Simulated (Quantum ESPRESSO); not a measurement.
**LiMnO2: Hubbard U from linear response**

Linear response gives U from how a shell's filling answers a small shift of its potential. The runs below do this for LiMnO2.

Main program and level: Quantum ESPRESSO 7.5; functionals named at each step; plane waves, U on orthogonalised atomic orbitals unless named otherwise, collinear spin, no spin–orbit coupling.

## 1. Starting point

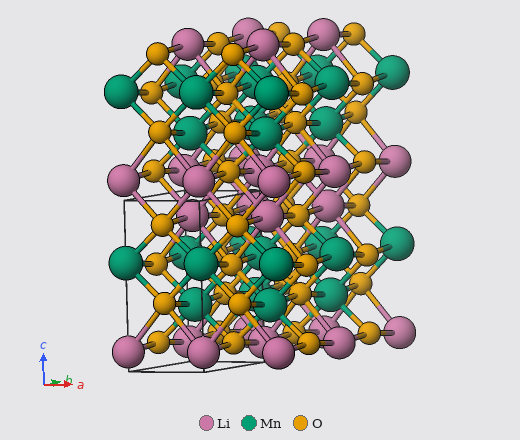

The starting structure, seen slightly off an axis (lithium pink, manganese teal, oxygen orange). 2×2×2 cells are drawn. Some periodic images of atoms are drawn too.

Structure file:

```cif
data_structure
_symmetry_space_group_name_H-M 'P 1'
_symmetry_Int_Tables_number 1
_cell_length_a 2.8080
_cell_length_b 4.5740
_cell_length_c 5.7520
_cell_angle_alpha 90.000
_cell_angle_beta 90.000
_cell_angle_gamma 90.000
_cell_volume 73.88
loop_
_atom_site_label
_atom_site_type_symbol
_atom_site_fract_x
_atom_site_fract_y
_atom_site_fract_z
_atom_site_occupancy
Li1 Li 0.00000 0.00000 0.11610 1
Li2 Li 0.50000 0.50000 0.88390 1
Mn3 Mn 0.00000 0.00000 0.63477 1
Mn4 Mn 0.50000 0.50000 0.36523 1
O5 O 0.00000 0.50000 0.14230 1
O6 O 0.50000 0.00000 0.85770 1
O7 O 0.00000 0.50000 0.59930 1
O8 O 0.50000 0.00000 0.40070 1
```

## 2. The reference order

The response depends on the magnetic state, so a state is chosen first, with a typed U.

2 starts were run under PBE with U = 3.8 eV on Mn d, ortho-atomic projectors, Quantum ESPRESSO with GBRV potentials; the lowest per atom is taken, and its run is shown. Energies are taken at zero occupation width.

pw.in

```
&control
  calculation = 'scf'
  prefix = 'pw'
  outdir = './tmp/'
  pseudo_dir = './pseudo/'
  verbosity = 'low'
/
&system
  ibrav = 0
  nat = 8
  ntyp = 4
  ecutwfc = 45
  ecutrho = 360
  nbnd = 42
  occupations = 'smearing'
  smearing = 'fd'
  degauss = 0.00367493
  nspin = 2
  starting_magnetization(1) = 0.3000
  starting_magnetization(2) = -0.3000
/
&electrons
  conv_thr = 2.0e-08
  electron_maxstep = 120
  mixing_beta = 0.3
  mixing_mode = 'plain'
/
ATOMIC_SPECIES
  Mn1 54.9380 Mn.upf
  Mn2 54.9380 Mn.upf
  Li 6.9400 Li.upf
  O 15.9990 O.upf
CELL_PARAMETERS angstrom
  2.80800000 0.00000000 0.00000000
  0.00000000 4.57400000 0.00000000
  0.00000000 0.00000000 5.75200000
ATOMIC_POSITIONS crystal
  Mn1 0.00000000 0.00000000 0.63477000
  Mn2 0.50000000 0.50000000 0.36523000
  Li 0.00000000 0.00000000 0.11610000
  Li 0.50000000 0.50000000 0.88390000
  O 0.00000000 0.50000000 0.14230000
  O 0.50000000 0.00000000 0.85770000
  O 0.00000000 0.50000000 0.59930000
  O 0.50000000 0.00000000 0.40070000
K_POINTS automatic
  7 5 4 0 0 0
HUBBARD {ortho-atomic}
U Mn1-3d 3.8
U Mn2-3d 3.8
```

Command:

```
> OMP_NUM_THREADS=1 mpirun -n 4 pw.x -nk 4 -in pw.in > pw.out
```

The program printed:

```text
Program PWSCF v.7.5 starts
[...]
unit-cell volume          =     498.5500 (a.u.)^3
     number of atoms/cell      =            8
[...]
number of electrons       =        60.00
     number of Kohn-Sham states=           42
     kinetic-energy cutoff     =      45.0000  Ry
     charge density cutoff     =     360.0000  Ry
     scf convergence threshold =      2.0E-08
[...]
Exchange-correlation= SLA  PW   PBE  PBE
[...]
Hubbard projectors: ortho-atomic
     Hubbard parameters of DFT+U (Dudarev formulation) in eV:
[...]
atomic species   magnetization
[...]
4 Sym. Ops. (no inversion) found
[...]
number of k points=    36  Fermi-Dirac smearing, width (Ry)=  0.0037
[...]
Number of occupied Hubbard levels =   10.0000
     Atomic wfc used for Hubbard projectors are orthogonalized
[...]
iteration #  1     ecut=    45.00 Ry     beta= 0.30
[...]
Number of occupied Hubbard levels =    8.4051
     total energy              =    -579.83127320 Ry
     estimated scf accuracy    <       4.97009864 Ry
     total magnetization       =    -0.00 Bohr mag/cell
     absolute magnetization    =     7.92 Bohr mag/cell
     iteration #  2     ecut=    45.00 Ry     beta= 0.30
[...]
total energy              =    -580.76978477 Ry
     estimated scf accuracy    <       0.19244712 Ry
     total magnetization       =     0.00 Bohr mag/cell
[...]
k = 0.0000 0.0000-0.2441 (  2548 PWs)   bands (ev):
[...]
20.2321  20.3782
          k = 0.0000 0.1228 0.0000 (  2535 PWs)   bands (ev):
[...]
k = 0.0000 0.1228-0.2441 (  2554 PWs)   bands (ev):
[...]
k = 0.0000 0.2456-0.2441 (  2538 PWs)   bands (ev):
[...]
[... cut ...]
[...]
k = 0.4286 0.1228-0.2441 (  2530 PWs)   bands (ev):
[...]
k = 0.4286 0.2456 0.0000 (  2541 PWs)   bands (ev):
[...]
k = 0.4286 0.2456 0.1220 (  2531 PWs)   bands (ev):
[...]
20.8759  21.0736
          k = 0.4286 0.2456-0.2441 (  2542 PWs)   bands (ev):
[...]
6.0263   6.3910   6.4296   6.9755   7.8920   9.0753  10.6844  12.4756
    12.8608  13.1404  13.5062  13.9964  17.8070  18.1577  18.3135  18.4307
    21.0763  21.2936
     the Fermi energy is     9.8980 ev
!    total energy              =    -580.81930848 Ry
     estimated scf accuracy    <       0.00000001 Ry
     smearing contrib. (-TS)   =      -0.00000001 Ry
     internal energy E=F+TS    =    -580.81930847 Ry
     The total energy is F=E-TS. E is the sum of the following terms:
     one-electron contribution =    -339.51966066 Ry
     hartree contribution      =     195.45972545 Ry
     xc contribution           =     -89.73248055 Ry
     ewald contribution        =    -347.24681069 Ry
     Hubbard energy            =       0.21991798 Ry
     total magnetization       =    -0.00 Bohr mag/cell
     absolute magnetization    =     8.23 Bohr mag/cell
     convergence has been achieved in  12 iterations
=------------------------------------------------------------------------------=
   JOB DONE.
=------------------------------------------------------------------------------=
```

Elapsed: 47 s, on 4 MPI ranks of Arm Neoverse V1, shared host; peak memory 0.76 GiB; 3.1 min of CPU time.

| start | atoms | final state | energy (meV an atom) |
| --- | --- | --- | --- |
| parallel ++ | 8 | ferromagnetic | 3.4 |
| compensated +− | 8 | antiferromagnetic | 0.0 |

Spin moment in the sphere by atom:

| atom | spin moment in the sphere (μB) |
| --- | --- |
| Li1 | 0.00 |
| Li2 | 0.00 |
| Mn3 | 3.30 |
| Mn4 | -3.30 |
| O5 | 0.00 |
| O6 | 0.00 |
| O7 | 0.10 |
| O8 | -0.10 |

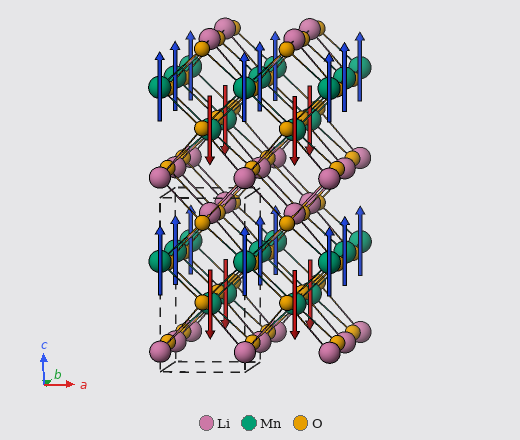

Spin moment in the sphere as arrows, the longest 3.30 μB. Up and down stand for the sign. Arrows give size and sign along the axis of quantisation, drawn up and down the page. The two directions have two colours. 2×2×2 cells are drawn. Some periodic images of atoms are drawn too.

## 3. Reference state for the response (PBE, q = 0 alone, QE, GBRV)

The response needs a tightly converged ground state with the Hubbard machinery on and a vanishing or chosen U.

The potential files are GBRV's for PBE; pw.x takes the functional from them. The tables below number the atoms in the order of the source structure, while pw.in lists the atoms with a U first.

pw.in: that of step 2 with these lines changed.

```diff
@@ -14,2 +14,3 @@
   nbnd = 42
+  force_symmorphic = .true.
   occupations = 'smearing'
@@ -18,7 +19,7 @@
   nspin = 2
-  starting_magnetization(1) = 0.3000
-  starting_magnetization(2) = -0.3000
+  starting_magnetization(1) = 0.2400
+  starting_magnetization(2) = -0.2400
 /
 &electrons
-  conv_thr = 2.0e-08
+  conv_thr = 2.0e-11
   electron_maxstep = 120
@@ -46,5 +47,5 @@
 K_POINTS automatic
-  7 5 4 0 0 0
+  6 4 3 0 0 0
 HUBBARD {ortho-atomic}
-U Mn1-3d 3.8
-U Mn2-3d 3.8
+U Mn1-3d 1e-08
+U Mn2-3d 1e-08
```

The program printed:

```text
[banner, memory and clock lines left out]
Program PWSCF v.7.5 starts
[...]
unit-cell volume          =     498.5500 (a.u.)^3
     number of atoms/cell      =            8
[...]
number of electrons       =        60.00
     number of Kohn-Sham states=           42
     kinetic-energy cutoff     =      45.0000  Ry
     charge density cutoff     =     360.0000  Ry
     scf convergence threshold =      2.0E-11
[...]
Exchange-correlation= SLA  PW   PBE  PBE
[...]
Hubbard projectors: ortho-atomic
     Hubbard parameters of DFT+U (Dudarev formulation) in eV:
[...]
atomic species   magnetization
[...]
4 Sym. Ops. (no inversion) found
[...]
number of k points=    24  Fermi-Dirac smearing, width (Ry)=  0.0037
[...]
Number of occupied Hubbard levels =   10.0000
     Atomic wfc used for Hubbard projectors are orthogonalized
[...]
iteration #  1     ecut=    45.00 Ry     beta= 0.30
[...]
Number of occupied Hubbard levels =    7.3985
     total energy              =    -578.61583670 Ry
     estimated scf accuracy    <       8.01939828 Ry
     total magnetization       =    -0.00 Bohr mag/cell
     absolute magnetization    =     6.08 Bohr mag/cell
     iteration #  2     ecut=    45.00 Ry     beta= 0.30
[...]
total energy              =    -579.00098411 Ry
     estimated scf accuracy    <      11.68281271 Ry
[...]
k = 0.0000-0.3070 0.0000 (  2542 PWs)   bands (ev):
[...]
k = 0.3333 0.1535 0.0000 (  2540 PWs)   bands (ev):
[...]
k = 0.3333 0.1535 0.1627 (  2531 PWs)   bands (ev):
[...]
k = 0.3333-0.3070 0.0000 (  2532 PWs)   bands (ev):
[...]
k = 0.3333-0.3070 0.1627 (  2532 PWs)   bands (ev):
[...]
k =-0.5000 0.0000 0.0000 (  2544 PWs)   bands (ev):
[...]
k =-0.5000 0.0000 0.1627 (  2544 PWs)   bands (ev):
[...]
k =-0.5000 0.1535 0.0000 (  2546 PWs)   bands (ev):
[...]
k =-0.5000 0.1535 0.1627 (  2534 PWs)   bands (ev):
[...]
k =-0.5000-0.3070 0.0000 (  2556 PWs)   bands (ev):
[...]
20.7806  20.8688
          k =-0.5000-0.3070 0.1627 (  2536 PWs)   bands (ev):
[...]
6.3542   6.8129   7.4602   7.9808   8.6926  10.1630  10.6659  11.4559
    11.7234  11.8776  13.1313  13.1500  16.9806  17.1334  19.0136  19.2469
    20.9492  21.1674
     the Fermi energy is    10.4310 ev
!    total energy              =    -581.05901329 Ry
     estimated scf accuracy    <          5.7E-12 Ry
     smearing contrib. (-TS)   =      -0.00008737 Ry
     internal energy E=F+TS    =    -581.05892592 Ry
     The total energy is F=E-TS. E is the sum of the following terms:
     one-electron contribution =    -340.06075742 Ry
     hartree contribution      =     195.88920828 Ry
     xc contribution           =     -89.64056609 Ry
     ewald contribution        =    -347.24681069 Ry
     Hubbard energy            =       0.00000000 Ry
     total magnetization       =     0.00 Bohr mag/cell
     absolute magnetization    =     7.66 Bohr mag/cell
     convergence has been achieved in  21 iterations
```

Wall time 56 s (4 MPI ranks); peak memory 0.72 GiB.

Read from the output:

```
magnetization  : 0 μB
final state    : antiferromagnetic
largest moment : 3.09 μB
```

## 4. Reference state for the response, fixed occupations (PBE, q = 0 alone, QE, GBRV)

hp.x divides by the density of states at the Fermi energy when occupations are smeared, so a state with whole occupations is run again with fixed ones.

pw.in: that of step 3 with these lines changed.

```diff
@@ -15,8 +15,5 @@
   force_symmorphic = .true.
-  occupations = 'smearing'
-  smearing = 'fd'
-  degauss = 0.00367493
+  occupations = 'fixed'
+  tot_magnetization = 0
   nspin = 2
-  starting_magnetization(1) = 0.2400
-  starting_magnetization(2) = -0.2400
 /
@@ -27,2 +24,4 @@
   mixing_mode = 'plain'
+  startingpot = 'file'
+  startingwfc = 'file'
 /
```

The program printed:

```text
[banner, memory and clock lines left out]
Program PWSCF v.7.5 starts
[...]
unit-cell volume          =     498.5500 (a.u.)^3
     number of atoms/cell      =            8
[...]
number of electrons       =        60.00 (up:  30.00, down:  30.00)
     number of Kohn-Sham states=           42
     kinetic-energy cutoff     =      45.0000  Ry
     charge density cutoff     =     360.0000  Ry
     scf convergence threshold =      2.0E-11
[...]
Exchange-correlation= SLA  PW   PBE  PBE
[...]
Hubbard projectors: ortho-atomic
     Hubbard parameters of DFT+U (Dudarev formulation) in eV:
[...]
atomic species   magnetization
[...]
4 Sym. Ops. (no inversion) found
[...]
number of k points=    24
[...]
Number of occupied Hubbard levels =   10.3874
     Atomic wfc used for Hubbard projectors are orthogonalized
[...]
iteration #  1     ecut=    45.00 Ry     beta= 0.30
[...]
Number of occupied Hubbard levels =   10.3869
[...]
total energy              =    -581.05899962 Ry
     estimated scf accuracy    <       0.00000023 Ry
     total magnetization       =     0.00 Bohr mag/cell
     absolute magnetization    =     7.66 Bohr mag/cell
     iteration #  2     ecut=    45.00 Ry     beta= 0.30
[...]
total energy              =    -581.05899965 Ry
     estimated scf accuracy    <       0.00000009 Ry
     total magnetization       =    -0.00 Bohr mag/cell
[...]
k =-0.5000-0.3070 0.0000 (  2556 PWs)   bands (ev):
[...]
k =-0.5000-0.3070 0.1627 (  2536 PWs)   bands (ev):
[...]
------ SPIN DOWN ----------
[...]
k = 0.3333 0.1535 0.0000 (  2540 PWs)   bands (ev):
[...]
k = 0.3333 0.1535 0.1627 (  2531 PWs)   bands (ev):
[...]
k = 0.3333-0.3070 0.0000 (  2532 PWs)   bands (ev):
[...]
k = 0.3333-0.3070 0.1627 (  2532 PWs)   bands (ev):
[...]
k =-0.5000 0.0000 0.0000 (  2544 PWs)   bands (ev):
[...]
k =-0.5000 0.0000 0.1627 (  2544 PWs)   bands (ev):
[...]
k =-0.5000 0.1535 0.0000 (  2546 PWs)   bands (ev):
[...]
k =-0.5000 0.1535 0.1627 (  2534 PWs)   bands (ev):
[...]
k =-0.5000-0.3070 0.0000 (  2556 PWs)   bands (ev):
[...]
20.7805  20.8689
          k =-0.5000-0.3070 0.1627 (  2536 PWs)   bands (ev):
[...]
6.3544   6.8129   7.4597   7.9798   8.6927  10.1629  10.6660  11.4559
    11.7239  11.8782  13.1312  13.1512  16.9806  17.1335  19.0137  19.2471
    20.9490  21.1674
     highest occupied, lowest unoccupied level (ev):    10.1875   10.6647
!    total energy              =    -581.05899967 Ry
     estimated scf accuracy    <          1.1E-11 Ry
     The total energy is the sum of the following terms:
     one-electron contribution =    -340.06063910 Ry
     hartree contribution      =     195.88951827 Ry
     xc contribution           =     -89.64106816 Ry
     ewald contribution        =    -347.24681069 Ry
     Hubbard energy            =       0.00000000 Ry
     total magnetization       =    -0.00 Bohr mag/cell
     absolute magnetization    =     7.66 Bohr mag/cell
     convergence has been achieved in   8 iterations
```

Run time: 23 s. Hardware: 4 MPI ranks; peak memory 0.71 GiB.

Read from the output:

```
magnetization  : 0 μB
final state    : antiferromagnetic
largest moment : 3.091 μB
```

## 5. PBE, q = 0 alone, QE, GBRV

The cheapest recipe shifts the site in the one cell. hp.x does this by perturbation theory on a saved ground state with a vanishing U.

hp.in

```
&inputhp
  prefix = 'pw'
  outdir = './tmp/'
  nq1 = 1, nq2 = 1, nq3 = 1
  conv_thr_chi = 1.0e-06
  iverbosity = 2
/
```

Command:

```
> OMP_NUM_THREADS=1 mpirun -n 4 hp.x -nk 4 -in hp.in > hp.out
```

The program printed:

```text
[banner, memory and clock lines left out]
Program HP v.7.5 starts
[...]
Calculation of Hubbard parameters using the HP code based on DFPT
[...]
Exchange-correlation= PBE
[...]
unit-cell volume          =      498.5500 (a.u.)^3
     number of atoms/cell      =             8
[...]
Input Hubbard parameters (in eV):
[...]
The grid of q-points ( 1, 1, 1)  (  1 q-points ) :
[...]
Calculation for q #   1 = (   0.0000000   0.0000000   0.0000000 )
[...]
G cutoff =  256.7643  (  57505 G-vectors)     FFT grid: ( 36, 54, 72)
     G cutoff =  128.3822  (  20337 G-vectors)  smooth grid: ( 24, 40, 48)
[...]
Atomic wfc used for the projector on the Hubbard manifold are orthogonalized
[...]
atom #  1   q point #   1   iter #   1
      chi:   1  -0.2902120052
      chi:   2   0.0414469384
[...]
atom #  1   q point #   1   iter #   2
      chi:   1   0.0567671576   residue:    0.3469791628
      chi:   2  -0.0582397316   residue:    0.0996866700
[...]
atom #  1   q point #   1   iter #   3
      chi:   1  -0.1069872836   residue:    0.1637544412
      chi:   2   0.0155727332   residue:    0.0738124648
[...]
atom #  1   q point #   1   iter #   4
      chi:   1  -0.1105976755   residue:    0.0036103919
      chi:   2   0.0027291653   residue:    0.0128435679
[...]
atom #  1   q point #   1   iter #   5
[...]
atom #  1   q point #   1   iter #   6
[...]
atom #  1   q point #   1   iter #  16
[...]
atom #  1   q point #   1   iter #  17
[...]
chi:   2   0.0035923255   residue:    0.0000016379
[...]
atom #  1   q point #   1   iter #  18
      chi:   1  -0.1087702364   residue:    0.0000002986
      chi:   2   0.0035922162   residue:    0.0000001093
[...]
CONVERGENCE HAS BEEN REACHED
[...]
q #   1 =  0.000000000   0.000000000   0.000000000
     Post-processing calculation of Hubbard parameters ...
[...]
```

The job ended after 4.3 min (4 MPI ranks; peak memory 0.62 GiB; 17 min of CPU time).

Site by site:

| site | electrons | χ₀ (1/eV) | χ (1/eV) | U (eV) |
| --- | --- | --- | --- | --- |
| Mn (site 1 of hp.x) | 5.194 | -0.2902 | -0.1088 | 5.69 |
| Mn (site 2 of hp.x) | 5.194 | -0.2902 | -0.1088 | 5.69 |

For Mn the on-site elements alone give 1/χ₀ − 1/χ = 5.75 eV, and the program reports 5.69 eV from the full matrices.

Hubbard_parameters.dat:

```text
=-------------------------------------------------------------------------------=

                                 Hubbard U parameters:

       site n.  type  label  spin  new_type  new_label  manifold  Hubbard U (eV)
         1        1   Mn1      1      1         Mn1        3d       5.6862
         2        2   Mn2     -1      1         Mn1        3d       5.6862

  =-------------------------------------------------------------------------------=

          chi0 matrix :
   -0.290212    0.041447

    0.041447   -0.290212

          chi matrix :
   -0.108770    0.003592

    0.003592   -0.108770

        chi0^{-1} matrix :
   -3.517501   -0.502356

   -0.502356   -3.517501

        chi^{-1} matrix :
   -9.203730   -0.303960

   -0.303960   -9.203730

         Hubbard matrix :
    5.686229   -0.198396

   -0.198396    5.686229
```

U on Mn is 5.69 eV. All images of the site are shifted together here, so the value is not converged.

The response is measured on a state that is antiferromagnetic, 3.1 μB.

## 6. SCF at the computed U (PBE+U (5.69 eV, computed), QE, GBRV)

A last run at the computed value shows what it does to the state.

pw.in: that of step 4 with these lines changed.

```diff
@@ -14,9 +14,11 @@
   nbnd = 42
-  force_symmorphic = .true.
-  occupations = 'fixed'
-  tot_magnetization = 0
+  occupations = 'smearing'
+  smearing = 'fd'
+  degauss = 0.00367493
   nspin = 2
+  starting_magnetization(1) = 0.2400
+  starting_magnetization(2) = -0.2400
 /
 &electrons
-  conv_thr = 2.0e-11
+  conv_thr = 2.0e-08
   electron_maxstep = 120
@@ -24,4 +26,2 @@
   mixing_mode = 'plain'
-  startingpot = 'file'
-  startingwfc = 'file'
 /
@@ -48,3 +48,3 @@
 HUBBARD {ortho-atomic}
-U Mn1-3d 1e-08
-U Mn2-3d 1e-08
+U Mn1-3d 5.69
+U Mn2-3d 5.69
```

Command:

```
> OMP_NUM_THREADS=1 mpirun -n 4 pw.x -nk 4 -in pw.in > pw.out
```

The program printed:

```text
[banner, memory and clock lines left out]
Program PWSCF v.7.5 starts
[...]
unit-cell volume          =     498.5500 (a.u.)^3
     number of atoms/cell      =            8
[...]
number of electrons       =        60.00
     number of Kohn-Sham states=           42
     kinetic-energy cutoff     =      45.0000  Ry
     charge density cutoff     =     360.0000  Ry
[...]
The total energy is F=E-TS. E is the sum of the following terms:
     one-electron contribution =    -339.31169038 Ry
     hartree contribution      =     195.31303217 Ry
     xc contribution           =     -89.77236686 Ry
     ewald contribution        =    -347.24681069 Ry
     Hubbard energy            =       0.30368319 Ry
     total magnetization       =     0.00 Bohr mag/cell
     absolute magnetization    =     8.52 Bohr mag/cell
     convergence has been achieved in  14 iterations
[key lines of the parts left out:]
!    total energy              =    -580.71415258 Ry
the Fermi energy is     9.7591 ev
```

Elapsed: 39 s, on 4 MPI ranks; peak memory 0.72 GiB; 2.6 min of CPU time.

Numbers from this step:

| Property | Result |
| --- | --- |
| magnetization | 0 μB |
| final state | antiferromagnetic |
| largest moment | 3.393 μB |

## 7. Reference state for the response (PBE, q-mesh 2×1×1, QE, GBRV)

The response needs a tightly converged ground state with the Hubbard machinery on and a vanishing or chosen U.

pw.in: that of step 6 with these lines changed.

```diff
@@ -14,2 +14,3 @@
   nbnd = 42
+  force_symmorphic = .true.
   occupations = 'smearing'
@@ -22,3 +23,3 @@
 &electrons
-  conv_thr = 2.0e-08
+  conv_thr = 2.0e-11
   electron_maxstep = 120
@@ -48,3 +49,3 @@
 HUBBARD {ortho-atomic}
-U Mn1-3d 5.69
-U Mn2-3d 5.69
+U Mn1-3d 1e-08
+U Mn2-3d 1e-08
```

The program printed:

```text
[banner, memory and clock lines left out]
Program PWSCF v.7.5 starts
[...]
unit-cell volume          =     498.5500 (a.u.)^3
     number of atoms/cell      =            8
[...]
number of electrons       =        60.00
     number of Kohn-Sham states=           42
     kinetic-energy cutoff     =      45.0000  Ry
     charge density cutoff     =     360.0000  Ry
[...]
The total energy is F=E-TS. E is the sum of the following terms:
     one-electron contribution =    -340.06075742 Ry
     hartree contribution      =     195.88920828 Ry
     xc contribution           =     -89.64056609 Ry
     ewald contribution        =    -347.24681069 Ry
     Hubbard energy            =       0.00000000 Ry
     total magnetization       =     0.00 Bohr mag/cell
     absolute magnetization    =     7.66 Bohr mag/cell
     convergence has been achieved in  21 iterations
[key lines of the parts left out:]
!    total energy              =    -581.05901329 Ry
the Fermi energy is    10.4310 ev
```

Run time: 55 s. Hardware: 4 MPI ranks; peak memory 0.71 GiB; 3.7 min of CPU time.

Numbers from this step:

```
magnetization  : 0 μB
final state    : antiferromagnetic
largest moment : 3.09 μB
```

(Continued in part 2 of 3.)

[Logs and program files are shortened in this print: banners, set-up blocks, solver, clock and traceback lines can be left out without a mark of their own.]

[Logs are printed without paths, hosts, clocks, repeated set-up lines and the standing remarks that a program may print on its own settings, such as how far it seeks lower states.]

[Hosts, paths, dates, database ids (printed as entryN), source tags and the programs' standing remarks are cut or masked in the printed files.]

[Where a cell is said to come from a database of computed structures, the database is the Materials Project.]
